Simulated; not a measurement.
## Optical spectrum of SiF4 (model structure), level by level

Aim: to see which settings the spectrum of SiF4 (model structure) depends on, and what each costs. The cell was made here by substitution or stacking, whether or not such a phase is known.

Main program and level: unnamed code; DFT, PBE, plane-wave PAW, default files, scalar-relativistic, independent-particle optical response without local fields.

**1. The starting structure**

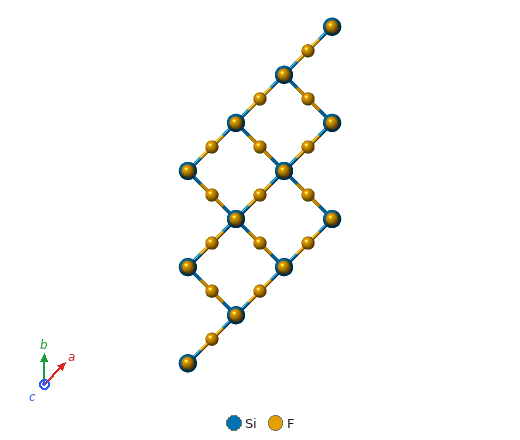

The cell as given, from above (silicon blue, fluorine orange). 3×2×1 cells are drawn. Some periodic images of atoms are drawn too.

The cell holds 5 atoms: 1 Si and 4 F. Cell: a = 3.772 Å, b = 5.334 Å, c = 30.801 Å, α = 90.0°, β = 90.0°, γ = 45.0°. All Sn replaced by Si in a single layer of SnF4. Vacuum lies along c. The height across the vacuum is the one that the program set for its solve, not the one typed.

**2. Relaxation**

Spectra hang on bond lengths, so the cell is first brought to its minimum.

This step: DFT, PBE, plane-wave PAW, default files, scalar-relativistic, relaxation.

The input, input.yaml:

```yaml
crystal:
  lattice:
    - [3.77190736, 0.0, 0.0]
    - [3.77190736, 3.77190736, 0.0]
    - [0.0, 0.0, 19.75882]
  atoms:
    - { symbol: Si, position: [0.0, 0.0, 0.5] }
    - { symbol: F, position: [0.5, 0.5, 0.5] }
    - { symbol: F, position: [0.5, 0.0, 0.5] }
    - { symbol: F, position: [0.0, 0.0, 0.58858629] }
    - { symbol: F, position: [0.0, 0.0, 0.41141371] }
  periodic: [true, true, false]
kpoints:
  mp_grid: { grid: [10, 10, 1] }
scf:
  occupations: { method: fermi_dirac, width: 0.05 }
hamiltonian:
  xc: pbe
  pseudopotentials: { kind: paw }
output:
  forces: true
  stress: true
relax:
  f_tol: 0.02
  max_steps: 50
  cell: {}
```

Started as:

```sh
dft run input.yaml --threads 4 --pin off --max-ram 8192MiB --backend cpu --events-out ev --progress --plain --runs-dir out
```

Numbers of over 12 decimals in the logs are rounded to 6 here.

The program printed:

```text
[...]
cell:  # Å, volume = 400.5029 Å³
    - [3.605930, 0, 0.0]
    - [3.605930, 3.605930, 0.0]
    - [0.0, 0.0, 30.801442]
  atoms:
    - { symbol: Si, position: [0, 0, 0.320745] }
    - { symbol: F, position: [0.5, 0.5, 0.320745] }
    - { symbol: F, position: [0.5, 0, 0.320745] }
    - { symbol: F, position: [0, 0, 0.372519] }
    - { symbol: F, position: [0, 0, 0.268971] }
[key lines of the parts left out:]
SCF converged after 6 iterations
Free energy (F): -3872.844183 eV
Fermi energy:    -7.181044 eV
P = ½ c Tr σ = -0.0146 N/m
```

Elapsed: 13 s, on 4 threads of Intel Xeon 6975P-C (Granite Rapids), shared host; peak memory 0.82 GiB.

With the open boundary the program solves in a cell lengthened to 30.8 Å along the normal; volumes below are of that cell.

Relaxation path:

```tsv
step	energy less that of the first step (eV)	largest force component (eV/Å)	volume (Å³)
1	0.0000	3.7779	438.22
2	-0.5857	2.5304	424.51
3	-0.8888	0.6176	412.68
4	-0.9209	0.2301	403.29
5	-0.9231	0.0052	402.46
6*	-0.9096	0.0088	402.46
7	-0.9117	0.0011	400.50
8*	-0.9103	0.0014	400.50
```

Relaxation steps marked * repeat the geometry before them on a plane-wave basis chosen anew for their cell, so energy and pressure can jump there.

The run keeps the 16 symmetry operations that it works with, so distortions that break them were not tested.

```tsv
cell as run	before	after	change
a (Å)	3.772	3.606	-4.4 %
b (Å)	5.334	5.100	-4.4 %
```

The atoms that moved most (Å, along periodic axes as changes of fractional coordinates times the final cell, across vacuum about the mean position):

```tsv
atom	dx	dy	dz	length
F4	0.000	0.000	-0.156	0.156
F5	0.000	0.000	0.156	0.156
```

Final coordinates:

```xyz
5
Lattice="3.6059 0.0000 0.0000 3.6059 3.6059 0.0000 0.0000 0.0000 30.8014" Properties=species:S:1:pos:R:3
Si    0.0000    0.0000    9.8794
F     3.6059    1.8030    9.8794
F     1.8030    0.0000    9.8794
F     0.0000    0.0000   11.4741
F     0.0000    0.0000    8.2847
```

The relaxation ends with a largest force component of 0.0014 eV/Å.

**3. Spectrum**

The spectrum is a sum over vertical transitions between filled and empty bands at the fixed density, so many empty bands are needed.

This step: DFT, PBE, plane-wave PAW, default files, scalar-relativistic, independent-particle optical response without local fields.

The input, input.yaml:

```yaml
crystal:
  lattice:
    - [3.6059301811, 0.0, 0.0]
    - [3.6059301811, 3.6059301811, 0.0]
    - [0.0, 0.0, 18.19]
  atoms:
    - { symbol: Si, position: [0.0, 0.0, 0.5] }
    - { symbol: F, position: [0.5, 0.5, 0.5] }
    - { symbol: F, position: [0.5, 0.0, 0.5] }
    - { symbol: F, position: [0.0, 0.0, 0.5876694893] }
    - { symbol: F, position: [0.0, 0.0, 0.4123305107] }
kpoints:
  mp_grid: { grid: [10, 10, 1] }
scf:
  occupations: { method: fixed }
hamiltonian:
  xc: pbe
  pseudopotentials: { kind: paw }
output:
  optics:
    e_range: [0, 10]
    de: 0.05
    sigma: 0.1
    nscf_kmesh: { grid: [14, 14, 1] }
    bands: { spectra_wanted_up_to: 10 }
```

The program printed:

```text
[...]
Crystal: 5 atoms, lattice volume = 236.520 Å³
Basis set: ecut = 420 eV, 4581 PW (Γ)
Bands: 21, of which v1, the nominal top of the filled ones, is band 16 counted from 1 (15 counted from 0)
[...]
k-points: 21 of 100
[...]
SCF 1 converged in 9 iterations: F = -3872.845156 eV  dr2 = 1.64e-13
[...]
SCF converged after 9 iterations
Free energy (F): -3872.845156 eV
[...]
Fermi energy:    -7.937015 eV
[...]
(head of the table of spectra)
# eps_inf(xx yy zz) = 1.274783 1.274783 1.273949
# eps_inf_bands = all
# eps_inf_summed_bands(xx yy zz) = 1.158374 1.158374 1.140225
# eps_inf_completed(xx yy zz) = 1.274783 1.274783 1.273949
# k_sum = mesh_cells
# eps2_relative_error = 0.0014
# eps_inf_relative_error = 0.0085
# f_sum_n_eff(xx yy zz) = 5.341580 5.341580 4.196340 of n_electrons = 32.000000
# f_sum_n_eff_momentum_only(xx yy zz) = 6.183538 6.183538 5.250145
# n_bands = 27
# n_bands_set_by = photon_energy
# valid_up_to_ev = 14.502162
# evaluated_top_ev = 40.050000
# all_electron_strengths = true
# band_completion = completed
# lanczos_steps = 12
# wanted_up_to_ev = 10.000000
# change_inside_cells = 0.0013 (estimated)
```

Wall time 7.4 s (4 threads); peak memory 0.84 GiB.

Read-outs, printed or worked out from the files:

- static polarisability along x: 0.3978 Å
- onset (0.5 % absorbance, or the direct gap if higher): 7.113 eV
- strongest absorbance peak: 9.875 eV
- peak absorbance: 2.257 %
- least direct gap on the mesh: 7.113 eV
- bands summed: 27
- spectra valid up to: 14.50 eV
- program's estimate of the k-sum error in Im epsilon: 0.14 %
- electrons in the f-sum: 5.342

Table of absorbance of the free sheet, E ∥ x or y by photon energy; read off at these points:

```tsv
photon energy (eV)	absorbance of the free sheet, E ∥ x or y (%)
6.50	0
7.00	0.0561
7.30	0.990
7.50	0.950
8.00	0.862
8.50	0.797
9.00	1.76
9.50	1.85
9.90	2.24
10.00	2.00
```

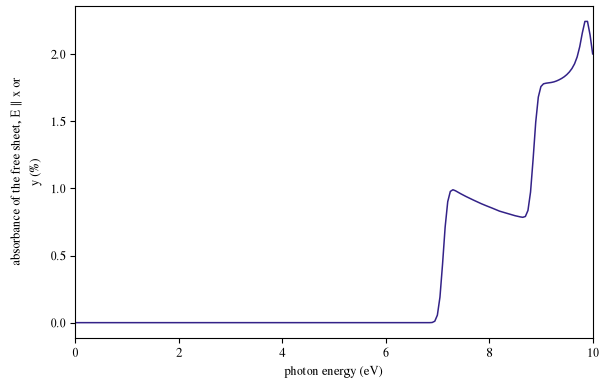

Absorbance of the free sheet, E ∥ x or y, plotted against photon energy.

The absorbance of the free sheet, E ∥ x or y has its highest peak at 9.9 eV. 

**4. Sum at the mesh points, 14×14×1**

How good is the plain sum over mesh points?

Edit input.yaml of step 3 so:

```diff
@@ -24,2 +24,3 @@
     nscf_kmesh: { grid: [14, 14, 1] }
+    kdotp_interpolation: "off"
     bands: { spectra_wanted_up_to: 10 }
```

The program printed:

```text
[...]
Crystal: 5 atoms, lattice volume = 236.520 Å³
Basis set: ecut = 420 eV, 4581 PW (Γ)
Bands: 21, of which v1, the nominal top of the filled ones, is band 16 counted from 1 (15 counted from 0)
[...]
k-points: 21 of 100
[...]
SCF 1 converged in 9 iterations: F = -3872.845156 eV  dr2 = 1.64e-13
[...]
SCF converged after 9 iterations
Free energy (F): -3872.845156 eV
[...]
Fermi energy:    -7.937015 eV
[...]
(head of the table of spectra)
# eps_inf(xx yy zz) = 1.274860 1.274860 1.274481
# eps_inf_bands = all
# eps_inf_summed_bands(xx yy zz) = 1.158446 1.158446 1.140730
# eps_inf_completed(xx yy zz) = 1.274860 1.274860 1.274481
# k_sum = mesh_points (output.optics.kdotp_interpolation: off)
# eps_inf_relative_error = 0.0035
# f_sum_n_eff(xx yy zz) = 5.344502 5.344502 4.224643 of n_electrons = 32.000000
# f_sum_n_eff_momentum_only(xx yy zz) = 6.185622 6.185622 5.282453
# n_bands = 27
# n_bands_set_by = photon_energy
# valid_up_to_ev = 14.534967
# evaluated_top_ev = 39.950000
# all_electron_strengths = true
# band_completion = completed
# lanczos_steps = 11
# wanted_up_to_ev = 10.000000
```

Run time: 5 s. Hardware: 4 threads; peak memory 0.71 GiB.

Numbers from this step:

```
static polarisability along x : 0.3979 Å
spectra valid up to           : 14.53 eV
electrons in the f-sum        : 5.345
```

The sum runs over mesh points 0.18 Å⁻¹ apart with no interpolation, so peaks are partly noise of the mesh and static values carry its error.

The absorbance of the free sheet has structure finer than the step of the table below, so its rows give means over 0.5 eV, whole bins alone (the curve runs from 0 to 10 eV). Peaks (eV: height): base run 9.90: 2.24; sum at the mesh points, 14×14×1 7.25: 1.12, 7.60: 1.31, 7.95: 1.33, 8.45: 1.18, 9.30: 2.28, 9.75: 2.82.

The runs together. The absorbance of the free sheet by photon energy; means over each step:

```tsv
photon energy (eV)	base run (%)	sum at the mesh points, 14×14×1 (%)
6.5	0	0
7.0	0.280	0.283
7.5	0.950	0.962
8.0	0.862	0.808
8.5	0.802	0.826
9.0	1.56	1.59
9.5	1.87	1.87
```

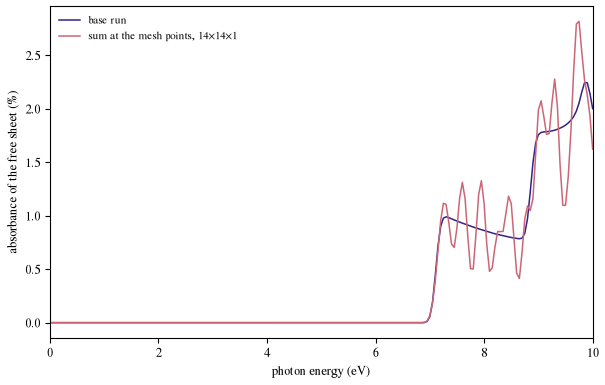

Absorbance of the free sheet, plotted against photon energy.

The static polarisability stays at 0.398 Å and the least direct gap stays at 7.11 eV, in 68 % of the base run's time.

**5. Spin-orbit coupling**

Spin-orbit coupling splits p, d and f bands, most on heavy atoms, and doubles the states to solve for.

This step: DFT, PBE, plane-wave PAW, default files, with spin-orbit coupling, independent-particle optical response without local fields.

Edit input.yaml of step 4 so:

```diff
@@ -17,3 +17,6 @@
   xc: pbe
-  pseudopotentials: { kind: paw }
+  pseudopotentials: { kind: paw_fr }
+magnetization:
+  noncollinear: true
+  spin_orbit: true
 output:
@@ -24,3 +27,2 @@
     nscf_kmesh: { grid: [14, 14, 1] }
-    kdotp_interpolation: "off"
     bands: { spectra_wanted_up_to: 10 }
```

The program printed:

```text
[...]
Crystal: 5 atoms, lattice volume = 236.520 Å³
Basis set: ecut = 420 eV, 4581 PW (Γ)
Bands: 42, of which v1, the nominal top of the filled ones, is band 32 counted from 1 (31 counted from 0)
[...]
k-points: 21 of 100
[...]
SCF 1 converged in 11 iterations: F = -3872.858609 eV  dr2 = 2.13e-12
[...]
SCF converged after 11 iterations
Magnetization: |M| = 0.0000 μB,  M = (+0.0000, +0.0000, +0.0000) μB
[...]
Free energy (F): -3872.858609 eV
[...]
Fermi energy:    -7.922042 eV
[...]
(head of the table of spectra)
# eps_inf(xx yy zz) = 1.274890 1.274890 1.274322
# eps_inf_bands = all
# eps_inf_summed_bands(xx yy zz) = 1.155334 1.155334 1.137029
# eps_inf_completed(xx yy zz) = 1.274890 1.274890 1.274322
# k_sum = mesh_cells
# eps2_relative_error = 0.0014
# eps_inf_relative_error = 0.0086
# f_sum_n_eff(xx yy zz) = 5.169968 5.169968 4.008329 of n_electrons = 32.000000
# f_sum_n_eff_momentum_only(xx yy zz) = 6.009350 6.009350 5.058661
# n_bands = 53
# n_bands_set_by = photon_energy
# valid_up_to_ev = 14.501503
# evaluated_top_ev = 40.050000
# all_electron_strengths = true
# band_completion = completed
# lanczos_steps = 12
# wanted_up_to_ev = 10.000000
# change_inside_cells = 0.0014 (estimated)
```

Wall time 52 s (4 threads); peak memory 2 GiB; 3.3 min of CPU time.

Numbers from this step:

```
onset (0.5 % absorbance, or the direct gap if higher) : 7.111 eV
strongest absorbance peak                             : 9.874 eV
peak absorbance                                       : 2.254 %
least direct gap on the mesh                          : 7.095 eV
bands summed                                          : 53
spectra valid up to                                   : 14.50 eV
electrons in the f-sum                                : 5.170
```

The runs together. Absorbance of the free sheet against photon energy; read off at these points:

```tsv
photon energy (eV)	base run (%)	spin-orbit coupling (%)
6.50	0	0
7.00	0.0561	0.0625
7.30	0.990	0.989
7.50	0.950	0.950
8.00	0.862	0.862
8.50	0.797	0.798
9.00	1.76	1.76
9.50	1.85	1.85
9.85	2.24	2.24
9.90	2.24	2.24
10.00	2.00	2.00
```

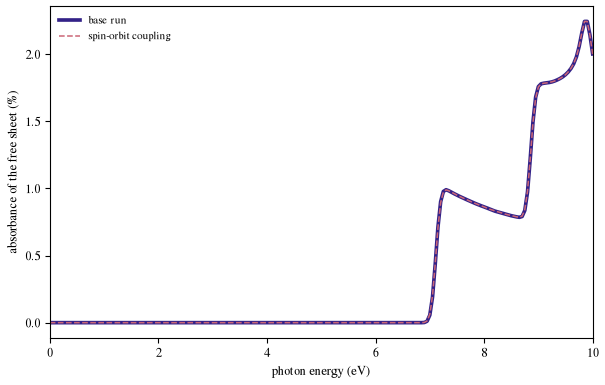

Absorbance of the free sheet, plotted against photon energy.

The static polarisability stays at 0.398 Å, the least direct gap goes from 7.11 to 7.09 eV and the onset stays at 7.11 eV, at 7.1 times the base run's time.

**6. A changed input**

In this try the input is made faulty on purpose, to show what that does.

This step: DFT, PBE, plane-wave PAW, default files, scalar-relativistic, independent-particle optical response without local fields.

Edit input.yaml of step 5 so:

```diff
@@ -15,8 +15,6 @@
   occupations: { method: fixed }
+  max_iter: 60
 hamiltonian:
   xc: pbe
-  pseudopotentials: { kind: paw_fr }
-magnetization:
-  noncollinear: true
-  spin_orbit: true
+  pseudopotentials: { kind: paw }
 output:
@@ -28 +26,2 @@
     bands: { spectra_wanted_up_to: 10 }
+    scheme: lorentzian
```

The program printed:

```text
Error: YAML parse error: error: line 27 column 5: unknown variant `lorentzian`, expected one of fermi_dirac, gaussian, methfessel_paxton
  --> <input>:27:5
   |
25 |     nscf_kmesh: { grid: [14, 14, 1] }
26 |     bands: { spectra_wanted_up_to: 10 }
27 |     scheme: lorentzian
   |     ^ unknown variant `lorentzian`, expected one of fermi_dirac, gaussian, methfessel_paxton
```

The job ended after 0.02 s (4 threads; peak memory 0.03 GiB).

The run ended with an error.

The program's message: “Error: YAML parse error: error: line 27 column 5: unknown variant `lorentzian`, expected one of fermi_dirac, gaussian, methfessel_paxton”

The change that led to it: output.optics.scheme = "lorentzian".

The cure is to go back to the base run's input.

**7. Cutoff, 600 eV**

The geometry of step 3 again, with the cutoff changed.

A check of the basis size.

Edit input.yaml of step 6 so:

```diff
@@ -15,3 +15,2 @@
   occupations: { method: fixed }
-  max_iter: 60
 hamiltonian:
@@ -19,2 +18,4 @@
   pseudopotentials: { kind: paw }
+basis:
+  ecutwfc: 600
 output:
@@ -26,2 +27 @@
     bands: { spectra_wanted_up_to: 10 }
-    scheme: lorentzian
```

A higher cutoff as a rule lowers the total energy; the question is whether the property still moves.

The program printed:

```text
[...]
Crystal: 5 atoms, lattice volume = 236.520 Å³
Basis set: ecut = 600 eV, 7857 PW (Γ)
Bands: 21, of which v1, the nominal top of the filled ones, is band 16 counted from 1 (15 counted from 0)
[...]
k-points: 21 of 100
[...]
SCF 1 converged in 9 iterations: F = -3872.866841 eV  dr2 = 1.24e-12
[...]
SCF converged after 9 iterations
Free energy (F): -3872.866841 eV
[...]
Fermi energy:    -7.936214 eV
[...]
(head of the table of spectra)
# eps_inf(xx yy zz) = 1.274824 1.274824 1.273995
# eps_inf_bands = all
# eps_inf_summed_bands(xx yy zz) = 1.158669 1.158669 1.140495
# eps_inf_completed(xx yy zz) = 1.274824 1.274824 1.273995
# k_sum = mesh_cells
# eps2_relative_error = 0.0016
# eps_inf_relative_error = 0.0087
# f_sum_n_eff(xx yy zz) = 5.358318 5.358318 4.211699 of n_electrons = 32.000000
# f_sum_n_eff_momentum_only(xx yy zz) = 6.201521 6.201521 5.270848
# n_bands = 27
# n_bands_set_by = photon_energy
# valid_up_to_ev = 14.566166
# evaluated_top_ev = 40.050000
# all_electron_strengths = true
# band_completion = completed
# lanczos_steps = 14
# wanted_up_to_ev = 10.000000
# change_inside_cells = 0.0013 (estimated)
```

Wall time 12 s (4 threads); peak memory 1.1 GiB.

This step gave:

| Item | Value |
| --- | --- |
| static polarisability along x | 0.3978 Å |
| onset (0.5 % absorbance, or the direct gap if higher) | 7.114 eV |
| strongest absorbance peak | 9.876 eV |
| peak absorbance | 2.258 % |
| least direct gap on the mesh | 7.114 eV |
| bands summed | 27 |
| spectra valid up to | 14.57 eV |
| program's estimate of the k-sum error in Im epsilon | 0.16 % |
| electrons in the f-sum | 5.358 |

[end of part 1 of 2]

[Logs are printed without paths, hosts, clocks, repeated set-up lines and the standing remarks that a program may print on its own settings, such as how far it seeks lower states.]

[Hosts, paths, dates, database ids (printed as entryN), source tags and the programs' standing remarks are cut or masked in the printed files.]
